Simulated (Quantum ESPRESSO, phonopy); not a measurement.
# ZnSe: zero-point energy against volume, fitted and tested on a withheld row

System: ZnSe, 1 Zn and 1 Se in the cell, space group F-43m. From the study “Grüneisen parameters and expansion of ZnSe (F-43m)”.

Method: DFT PBE, scalar-relativistic, plane waves, GBRV ultrasoft pseudopotentials (Quantum ESPRESSO 7.5). Settings shared by all rows: cutoff 45 Ry. The q-mesh is coarse, and the expansion can converge slowly with it. The printed pressures lie 0.26 GPa below −dE/dV of the same runs on average, in a series that spans 4.8 GPa: energy and stress disagree, as they do when the basis is incomplete, so the pressures are not converged.

Computed values, one withheld:

```csv
volume (Å³/atom),zero-point energy (meV/atom)
22.8,28.320
23.153,27.775
23.505,27.240
23.858,26.720
24.21,26.210
24.563,?
24.916,25.205
```

What zero-point energy should the row at volume = 24.563 Å³/atom hold? Fit a suitable law to the other rows.

**Law.** The zero-point energy is half the sum of ħω, so with a mean Grüneisen parameter its logarithm is a straight line in u = ln(V/23.858). In symbols, ln E_zp = c0 + c1 u, with zero-point energy in meV/atom.

**Fit.** Least squares on 6 rows: the means are -0.0053705 for u and 3.29182 for ln E_zp; the sums about the means are Sxx = 0.00510356 and Sxy = -0.00669832. So c1 = Sxy/Sxx = -1.31248 and c0 = 3.29182 − c1 × (-0.0053705) = 3.28477.

```csv
volume (Å³/atom),u,ln E_zp,computed,fit,computed − fit
22.8,-0.045359,3.3436,28.320,28.3408,-0.0208
23.153,-0.029995,3.3241,27.775,27.7750,0.0000
23.505,-0.014906,3.3047,27.240,27.2304,0.0096
23.858,0,3.2854,26.720,26.7028,0.0172
24.21,0.014646,3.2661,26.210,26.1944,0.0156
24.916,0.043391,3.2270,25.205,25.2246,-0.0196
```

The slope gives a mean γ = −c1 = 1.31, weighted by frequency.

**Prediction.** At volume = 24.563 Å³/atom, u = 0.029122, the fit gives ln E_zp = 3.2465, so the law predicts 25.7015 meV/atom. The computed value is 25.705 meV/atom, 0.0035 above the prediction (under 0.1 % of it). The row lies between fitted rows, so this is an interpolation.

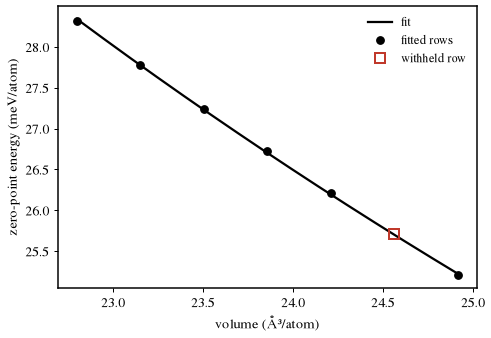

The rows, the fitted law and the withheld row.

Wall times in the study that this comes from, which may hold more runs than are used here (PBE, ZnSe, cutoff 45 Ry), on shared hosts:

| program | run | atoms | k-mesh | supercell | hardware | runs | wall time |
| --- | --- | --- | --- | --- | --- | --- | --- |
| Quantum ESPRESSO's pw.x | SCF | 2 | 6×6×6 | – | 8 MPI ranks of Arm Neoverse N1 | 1 | 4 s |
| Quantum ESPRESSO's pw.x | cell relaxation | 2 | 8×8×8 | – | 8 MPI ranks of Arm Neoverse N1 | 1 | 32 s |
| Quantum ESPRESSO's pw.x | SCF | 2 | 8×8×8 | – | 8 MPI ranks of Arm Neoverse N1 | 7 | 7.4 to 8.5 s each |
| Quantum ESPRESSO's ph.x | phonons by linear response | 2 | 8×8×8 | – | 8 MPI ranks of Arm Neoverse N1 | 7 | 3 to 3.3 min each |
| Quantum ESPRESSO's pw.x | SCF | 16 in the unit cell | 3×3×3 | 2×2×2 | 4 MPI ranks of Arm Neoverse N1 | 8 | 6.7 to 8.1 min each |

Each time is that of one step. Some steps read the files of earlier runs, which need not all be listed here.

[Logs are printed without paths, hosts, clocks, repeated set-up lines and the standing remarks that a program may print on its own settings, such as how far it seeks lower states.]

[Hosts, paths, dates, database ids (printed as entryN), source tags and the programs' standing remarks are cut or masked in the printed files.]

[A step with changed settings may run another functional than the one named; its input shows which.]
